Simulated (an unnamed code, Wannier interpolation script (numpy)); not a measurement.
# MnSe: cost and accuracy of the Hall conductivities, part 2 of 2

Aim: repeat the whole chain for MnSe with tighter settings, and see what each step buys.

unnamed code; PBE, plane waves, spinors with spin–orbit coupling; Wannier interpolation.

So far. Step 5 (The state with spin–orbit coupling, the unnamed code): Against the run before, the free energy moves by -379 meV an atom.

The database entry behind the starting cell is an old determination (1938), so it need not match the best structure at ambient conditions.

## (7) Berry-phase sums

Level of this step: Wannier interpolation of PBE plane-wave DFT on spinors with spin-orbit coupling, norm-conserving fully relativistic potentials; rigid bands, intrinsic parts; majority spin along the axis (Wannier interpolation script (numpy)).

The script again builds its own model from the overlaps and sums it.

berry.in reads:

```
seed = w
model = projections
fermi_energy = 8.63442
temperature = 300
threads = 2
electrons = 13
moments = -0.000 4.081 -0.000  0.000 0.177 0.000
meshes = 20 20 20  40 40 40  64 64 64
reduce_mesh = true
outer_window = -5.51 18.37
frozen_window = -5.51 11.56
subspace_iterations = 15
spread_steps = 150
start = atomic
broadening = 0.1
plane = -0.5 -0.5 -0.0  1 0 0  0 1 0
plane_points = 61
node_window = 0.2
node_mesh = 14
tight_binding_limit = true
bands_file = bands.tsv
path = 0 0 0  -0.5 -0.5 0  -0.375 -0.375 0.25  -0.375 -0 0.375  0 0 0  0 0 0.5
check_window = 1.5
```

Launch:

```console
$ python berry.py berry.in
```

Numbers of over 12 decimals in the logs are rounded to 6 here.

Output:

```text
Wannier interpolation of Berry-phase quantities

 bands 47, functions 20, k-points 64 (4 4 4), neighbours 8
 states in the outer window: 23 to 28; frozen: 17 to 19
 subspace: Omega_I = 23.9142 A^2 after 15 iterations; least singular value of the projections 8.28e-11; spread descent 150 steps; share on the trial orbitals 0.9790
 total spread 32.0569 A^2
   n      centre (A)                     spread (A^2)
   1   -0.0024    0.0002    0.0001     4.2944
   2    0.0037    0.0010    0.0017     4.5966
   3    0.0000    0.0000    0.0000     0.8016
   4    0.0000    0.0000    0.0000     0.8010
   5    0.0002   -0.0001    0.0001     0.8598
   6   -0.0002   -0.0001    0.0001     0.8596
[...]
sums are averaged over 8 operations of the point group (4 with time reversal)
 Fermi level of the model for 13 electrons at 300 K: 8.6477 eV (+13 meV from the typed one)

 bands on the path within 1.5 eV of the Fermi level: miss against the run's own, r.m.s. 26.4 meV, largest 218 meV (715 levels)
 model ready after 6 s

 anomalous Hall conductivity at the Fermi level (S/cm)
   mesh            T = 0: yz          zx          xy    |  T: yz          zx          xy       seconds   points summed
   20   20   20          0.0       -11.9         0.0  |         0.0       -35.6         0.0       2.4      8000
   40   40   40          0.0       -16.5         0.0  |         0.0       -37.5         0.0       3.1     10112
   64   64   64          0.0       -20.1         0.0  |         0.0       -29.0         0.0      11.3     37696
 mesh 20 20 20: spin Hall z:xy x:yz y:zx       3.6       0.3      17.3; orbital     -71.2      -5.8     -20.5; Nernst   0.000   0.269   0.000
 mesh 40 40 40: spin Hall z:xy x:yz y:zx       3.0      -0.6      15.0; orbital     -72.2      -0.7     -19.4; Nernst   0.000   0.626   0.000
 mesh 64 64 64: spin Hall z:xy x:yz y:zx       3.0      -0.4      14.8; orbital     -71.1      -0.5     -18.7; Nernst   0.000   0.308   0.000
 without the off-diagonal position elements, mesh 40 40 40, at T:         0.0       -39.1         0.0
 largest part removed by the averaging on the shifted mesh 20 20 20 (noise of model and mesh): ahc 1, shc 1, ohc 13

 at the Fermi level, T = 300 K: states below 13.000, density of states 0.907 /eV a cell
 anomalous Nernst conductivity yz zx xy (A/(m K)):     0.000     0.308     0.000
 plasma energies xx yy zz (eV):    1.075    1.087    1.075
 spin moment of the model (muB):    0.000    4.885    0.000
 orbital moment about the atoms (muB):   0.0000   0.0182   0.0000
 spin Hall conductivity ((hbar/e) S/cm); rows current, columns field
   x         0.0        0.0        0.0
             0.0        0.0       -0.4
             0.0       -3.0        0.0
   y         0.0        0.0      -14.8
             0.0        0.0        0.0
            14.8        0.0        0.0
   z         0.0        3.0        0.0
             0.4        0.0        0.0
             0.0        0.0        0.0
 orbital (atom-centred) Hall conductivity ((hbar/e) S/cm); rows current, columns field
   x         0.0        0.0        0.0
             0.0        0.0       -0.5
             0.0       71.1        0.0
   y         0.0        0.0       18.7
             0.0        0.0        0.0
           -18.7        0.0        0.0
   z         0.0      -71.1        0.0
             0.5        0.0        0.0
             0.0        0.0        0.0
 Berry curvature dipole D_ab:   0.0007   0.0000   0.0000   0.0000   0.0000   0.0000   0.0000   0.0000  -0.0007

[...]
curvature map on 61 x 61 points: largest |Omega| x y z (A^2)      162.1      125.7      160.2

 touching points of neighbouring bands within 0.2 eV: 1 found (0 s; the search isn't exhaustive)
    k (fractional)              lower band  E-EF (eV)  Chern number
   0.0258  -0.0002   0.0256       11       0.103       -1

 done after 26 s
```

Run time: 26 s. Hardware: 2 threads of Arm Neoverse V2, shared host; peak memory 0.15 GiB.

The model follows the run's bands within 1.5 eV of the Fermi energy to 26 meV r.m.s. and 218 meV at worst, inside the 50 and 400 meV that were set as limits.

On the meshes from coarse to fine the Hall conductivity along the spin axis at 300 K reads -36, -38 and -29 S/cm. The value is small, and the last step changes it by about 9.

On the meshes from coarse to fine the spin Hall component y:zx at 300 K reads 17, 15 and 15 (hbar/e) S/cm. The value is small.

## (8) SCF on spinors, the unnamed code

The chain is run anew with the cutoff, the self-consistent mesh and the Wannier mesh raised together, so their effects aren't told apart.

Starting order: parallel moments, majority spin along (0.00, 1.00, 0.00).

input.yaml reads:

```yaml
crystal:
  lattice:
    - [0.0, 2.91, 2.91]
    - [2.91, 0.0, 2.91]
    - [2.91, 2.91, 0.0]
  atoms:
    - { symbol: Mn, position: [0.0, 0.0, 0.0], spin: 4.5, spin_axis: [0.0, 1.0, 0.0] }
    - { symbol: Se, position: [0.25, 0.25, 0.25] }
kpoints:
  mp_grid: { grid: [8, 8, 8] }
  band_path:
    path:
      - [0.0, 0.0, 0.0]
      - [-0.5, -0.5, 0.0]
      - [-0.375, -0.375, 0.25]
      - [-0.375, 0.0, 0.375]
      - [0.0, 0.0, 0.0]
      - [0.0, 0.0, 0.5]
    npoints: 15
scf:
  occupations: { method: fermi_dirac, width: 0.05 }
  n_extra_bands: 9
  max_iter: 120
hamiltonian:
  xc: pbe
  pseudopotentials: { kind: nc_fr }
magnetization:
  noncollinear: true
  spin_orbit: true
basis:
  ecutwfc: 1310.0
output:
  write_bands: true
  eigenvalues: true
checkpoint:
  write: ck
```

Launch:

```console
$ dft run input.yaml --threads 2 --pin off --max-ram 5120MiB --backend cpu --events-out ev --progress --plain --runs-dir out
```

Output:

```text
[...]
Crystal: 2 atoms, lattice volume = 49.284 Å³
Basis set: ecut = 1310 eV, 5209 PW (Γ)
Bands: 40, of which v1, the nominal top of the filled ones, is band 31 counted from 1 (30 counted from 0)
Symmetry: 4 space group operations + 4 with time reversal
[...]
k-points: 87 of 512 (time reversal used)
Projection manifold: j_resolved (fully-relativistic pseudo-atomic orbitals)
[...]
k-point 0: bands = [... 27 lower, 5.7113, 8.7666, 8.8573, 8.9415, 9.2582, 9.4404, 9.4435, 10.2176, ... 5 higher]
  k-point 1: bands = [... 27 lower, 5.6882, 7.8178, 8.6410, 8.7385, 9.4068, 9.4171, 10.1837, 10.5058, ... 5 higher]
  k-point 2: bands = [... 27 lower, 5.7040, 6.6578, 8.2725, 8.3623, 9.3816, 9.3987, 10.2276, 10.8918, ... 5 higher]
  k-point 86: bands = [... 27 lower, 5.4521, 5.5228, 5.6992, 6.6263, 8.6614, 9.1781, 9.7119, 9.9667, ... 5 higher]
[key lines of the parts left out:]
SCF converged after 11 iterations
Magnetization: |M| = 4.9231 μB,  M = (-0.0000, +4.9231, -0.0000) μB
Free energy (F): -6262.649565 eV
Fermi energy:    8.635610 eV
```

Run time: 1.9 min. Hardware: 2 threads; peak memory 1.4 GiB; 3.8 min of CPU time.

This step gave:

- Fermi energy: 8.636 eV
- magnetization: 4.923 μB

The run ends ferromagnetic, in the typed pattern.

Against the run before, the free energy moves by -51 meV an atom.

## (9) Overlaps and projections

The Wannier step is made anew for this run.

Trial orbitals: Mn 4s, Mn 3d, Se 4s and Se 4p (20 spinor functions). The windows are counted from the Fermi energy of the run before: outer to 10.7 eV above it, frozen to 2.5 eV.

input.yaml, the sections that differ from step 8:

```yaml
kpoints:
  mp_grid: { grid: [8, 8, 8] }
checkpoint:
  read: ck
  post_process_only: true
output:
  wannier:
    kmesh: [5, 5, 5]
    projections:
      - { species: Mn, l: s, shell: 4 }
      - { species: Mn, l: d, shell: 3 }
      - { species: Se, l: s, shell: 4 }
      - { species: Se, l: p, shell: 4 }
    seedname: w
    disentanglement:
      window: [-5.51, 19.36]
      frozen_window: [-5.51, 11.15]
      conv_tol: 1.0e-07
      mix: 1.0
    minimise: true
    conv_tol: 1.0e-05
    max_iter: 1500
    write_tb: true
    ahc: { kmesh: [15, 15, 15], sigma_tolerance_s_per_cm: 25.0 }
# crystal, scf, hamiltonian, magnetization, basis: as in step 8
```

Output:

```text
[...]
Crystal: 2 atoms, lattice volume = 49.284 Å³
Basis set: ecut = 1310 eV, 5209 PW (Γ)
Bands: 40, of which v1, the nominal top of the filled ones, is band 31 counted from 1 (30 counted from 0)
Symmetry: 4 space group operations + 4 with time reversal
[...]
k-points: 87 of 512 (time reversal used)
Projection manifold: j_resolved (fully-relativistic pseudo-atomic orbitals)
[...]
--- Band table (eV; the first three rows and the last of 87) ---
  k-point 0: bands = [... 27 lower, 5.7113, 8.7666, 8.8573, 8.9415, 9.2582, 9.4404, 9.4435, 10.2176, ... 5 higher]
  k-point 1: bands = [... 27 lower, 5.6882, 7.8178, 8.6410, 8.7385, 9.4068, 9.4171, 10.1837, 10.5058, ... 5 higher]
  k-point 2: bands = [... 27 lower, 5.7040, 6.6578, 8.2725, 8.3623, 9.3816, 9.3987, 10.2276, 10.8918, ... 5 higher]
  k-point 86: bands = [... 27 lower, 5.4521, 5.5228, 5.6992, 6.6263, 8.6614, 9.1781, 9.7119, 9.9667, ... 5 higher]
[...]
[key lines of the parts left out:]
Magnetization: |M| = 4.9231 μB,  M = (+0.0000, +4.9231, -0.0000) μB
Free energy (F): -6262.649565 eV
Fermi energy:    8.635610 eV
```

Elapsed: 2.2 min, on 2 threads; peak memory 1.5 GiB.

Numbers from this step:

* gauge-invariant spread: 24.14 Å²
* total spread: 28.28 Å²
* line searches of the spread: 293
* subspace iterations: 23
* mean miss of frozen states between mesh points: 0.008055 eV

The run warns that some states missed the solver's threshold; the test on the path below shows whether that reached the model.

## (10) Sums over the zone

The script again builds its own model from the overlaps and sums it.

berry.in reads:

```
seed = w
model = projections
fermi_energy = 8.63561
temperature = 300
threads = 2
electrons = 13
moments = -0.000 4.079 0.000  -0.000 0.175 0.000
meshes = 20 20 20  40 40 40  60 60 60
reduce_mesh = true
outer_window = -5.51 18.95
frozen_window = -5.51 11.52
subspace_iterations = 15
spread_steps = 150
start = atomic
broadening = 0.2
plane = -0.5 -0.5 -0.0  1 0 0  0 1 0
plane_points = 61
node_window = 0.2
node_mesh = 14
tight_binding_limit = true
bands_file = bands.tsv
path = 0 0 0  -0.5 -0.5 0  -0.375 -0.375 0.25  -0.375 -0 0.375  0 0 0  0 0 0.5
check_window = 1.5
```

Launch:

```console
$ python berry.py berry.in
```

Output:

```text
Wannier interpolation of Berry-phase quantities

 bands 49, functions 20, k-points 125 (5 5 5), neighbours 8
 states in the outer window: 26 to 29; frozen: 17 to 19
 subspace: Omega_I = 25.0548 A^2 after 15 iterations; least singular value of the projections 9.74e-02; spread descent 19 steps; share on the trial orbitals 0.9799
 total spread 32.9379 A^2
   n      centre (A)                     spread (A^2)
   1    0.0001    0.0000    0.0000     4.5388
   2   -0.0001    0.0000    0.0000     4.5388
   3    0.0000    0.0000    0.0000     0.8023
   4    0.0000    0.0000    0.0000     0.8023
   5    0.0003    0.0000    0.0000     0.9122
   6   -0.0003    0.0000    0.0000     0.9122
[...]
sums are averaged over 8 operations of the point group (4 with time reversal)
 Fermi level of the model for 13 electrons at 300 K: 8.6539 eV (+18 meV from the typed one)

 bands on the path within 1.5 eV of the Fermi level: miss against the run's own, r.m.s. 15.5 meV, largest 140 meV (718 levels)
 model ready after 5 s

 anomalous Hall conductivity at the Fermi level (S/cm)
   mesh            T = 0: yz          zx          xy    |  T: yz          zx          xy       seconds   points summed
   20   20   20          0.0       -18.3         0.0  |         0.0       -35.7         0.0       2.5      8000
   40   40   40          0.0       -14.7         0.0  |         0.0       -33.3         0.0       3.4     10875
   60   60   60          0.0       -27.1         0.0  |         0.0       -32.5         0.0       9.8     32750
 mesh 20 20 20: spin Hall z:xy x:yz y:zx       2.7      -1.1      13.2; orbital     -99.8     -35.0     -50.7; Nernst   0.000   0.281   0.000
 mesh 40 40 40: spin Hall z:xy x:yz y:zx       2.8      -1.1      12.2; orbital     -96.1     -32.6     -50.8; Nernst   0.000   0.352   0.000
 mesh 60 60 60: spin Hall z:xy x:yz y:zx       2.8      -1.1      11.8; orbital     -96.8     -32.4     -50.7; Nernst   0.000   0.332   0.000
 without the off-diagonal position elements, mesh 40 40 40, at T:         0.0       -34.2         0.0
 largest part removed by the averaging on the shifted mesh 20 20 20 (noise of model and mesh): ahc 2, shc 2, ohc 17

 at the Fermi level, T = 300 K: states below 13.000, density of states 0.834 /eV a cell
 anomalous Nernst conductivity yz zx xy (A/(m K)):     0.000     0.332     0.000
 plasma energies xx yy zz (eV):    1.031    1.050    1.031
 spin moment of the model (muB):    0.000    4.877    0.000
 orbital moment about the atoms (muB):   0.0000   0.0175   0.0000
 spin Hall conductivity ((hbar/e) S/cm); rows current, columns field
   x         0.0        0.0        0.0
             0.0        0.0       -1.1
             0.0       -2.8        0.0
   y         0.0        0.0      -11.8
             0.0        0.0        0.0
            11.8        0.0        0.0
   z         0.0        2.8        0.0
             1.1        0.0        0.0
             0.0        0.0        0.0
 orbital (atom-centred) Hall conductivity ((hbar/e) S/cm); rows current, columns field
   x         0.0        0.0        0.0
             0.0        0.0      -32.4
             0.0       96.8        0.0
   y         0.0        0.0       50.7
             0.0        0.0        0.0
           -50.7        0.0        0.0
   z         0.0      -96.8        0.0
            32.4        0.0        0.0
             0.0        0.0        0.0
 Berry curvature dipole D_ab:   0.0013   0.0000   0.0000   0.0000   0.0000   0.0000   0.0000   0.0000  -0.0013

[...]
curvature map on 61 x 61 points: largest |Omega| x y z (A^2)      153.5      146.2      182.6

 touching points of neighbouring bands within 0.2 eV: 1 found (0 s; the search isn't exhaustive)
    k (fractional)              lower band  E-EF (eV)  Chern number
   0.0244   0.0000   0.0244       11       0.094       -1

 done after 24 s
```

Wall time 25 s (2 threads); peak memory 0.24 GiB.

The model follows the run's bands within 1.5 eV of the Fermi energy to 16 meV r.m.s. and 140 meV at worst, inside the 50 and 400 meV that were set as limits.

On the meshes from coarse to fine the Hall conductivity along the spin axis at 300 K reads -36, -33 and -33 S/cm. The last step changes it by about 2 %, so at the Fermi energy the sum has settled for this model.

On the meshes from coarse to fine the spin Hall component y:zx at 300 K reads 13, 12 and 12 (hbar/e) S/cm. The value is small.

## (11) Trends

```
                              run  Hall conductivity along the spin axis (S/cm)  spin Hall conductivity ((hbar/e) S/cm)  miss along the path near the Fermi energy, r.m.s. (eV)  core-minutes
 910 eV, SCF 5×5×5, Wannier 4×4×4                                           -27                                      10                                                  0.0179           3.3
1040 eV, SCF 6×6×6, Wannier 4×4×4                                           -29                                      15                                                  0.0264           4.5
1310 eV, SCF 8×8×8, Wannier 5×5×5                                           -33                                      12                                                  0.0155           9.1
```

The runs together. The anomalous Hall conductivity by shift of the Fermi energy, zero at the neutral filling:

```
shift of the Fermi energy (eV)  910 eV, SCF 5×5×5, Wannier 4×4×4 (S/cm)  1040 eV, SCF 6×6×6, Wannier 4×4×4 (S/cm)  1310 eV, SCF 8×8×8, Wannier 5×5×5 (S/cm)
                          -1.4                                     -193                                      -173                                      -170
                          -1.2                                     -274                                      -255                                      -274
                          -1.0                                     -378                                      -381                                      -416
                          -0.8                                     -120                                      -160                                      -134
                          -0.6                                     2.10                                     -7.10                                     -8.10
                          -0.4                                     13.3                                       6.8                                       8.7
                          -0.2                                      8.4                                       5.7                                       3.7
                           0.0                                    -26.7                                     -29.0                                     -32.5
                           0.2                                    -96.7                                     -97.5                                     -97.7
                           0.4                                     -119                                      -111                                      -124
                           0.6                                     -436                                      -412                                      -432
                           0.8                                     -570                                      -439                                      -611
                           1.0                                      461                                       442                                       529
                           1.2                                     77.5                                      87.4                                      57.7
                           1.4                                      116                                       121                                       150
```

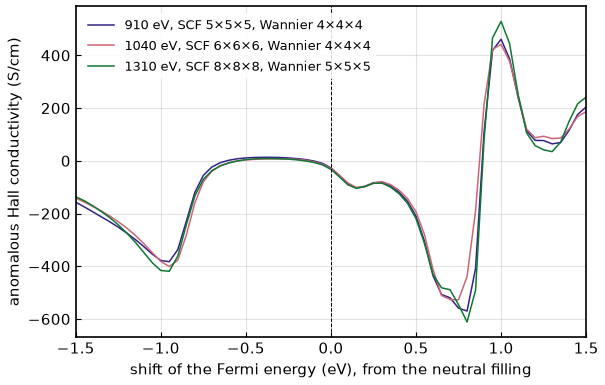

Anomalous Hall conductivity against shift of the Fermi energy.

## (12) Results

```
Hall conductivity along the spin axis, 910 eV, SCF 5×5×5, Wannier 4×4×4  : -27 S/cm
Hall conductivity along the spin axis, 1040 eV, SCF 6×6×6, Wannier 4×4×4 : -29 S/cm, in doubt
Hall conductivity along the spin axis, 1310 eV, SCF 8×8×8, Wannier 5×5×5 : -33 S/cm
```

What this shows: From the first to the last of the runs compared the Hall conductivity along the spin axis goes from -27 to -33 S/cm, at 2.8 times the cost; the last two runs differ by about 4, less than the last mesh step of their own sums (8.5), so at the Fermi energy no effect of these settings is shown. In doubt for 1040 eV, SCF 6×6×6, Wannier 4×4×4: the Hall value (a trial orbital is missing at some k-point) and the spin Hall value (a trial orbital is missing at some k-point). The spin Hall value goes 10 → 15? → 12 (? marks a value in doubt). The net moment goes 4.94 → 4.93 → 4.92 μB, and the miss along the path 18 → 26 → 16 meV. Only the intrinsic part is computed; wherever there are carriers, scattering adds side-jump and skew parts of either sign. The typed magnetic state was kept; it was not shown to be the lowest, and a real sample may order otherwise.

[Logs and program files are shortened in this print: banners, set-up blocks, solver, clock and traceback lines can be left out without a mark of their own.]

[Logs are printed without paths, hosts, clocks, repeated set-up lines and the standing remarks that a program may print on its own settings, such as how far it seeks lower states.]

[Hosts, paths, dates, database ids (printed as entryN), source tags and the programs' standing remarks are cut or masked in the printed files.]

[Where a cell is said to come from a database of computed structures, the database is the Materials Project.]

[Lattice constants of own cells that a recipe calls measured were typed without a cited source.]
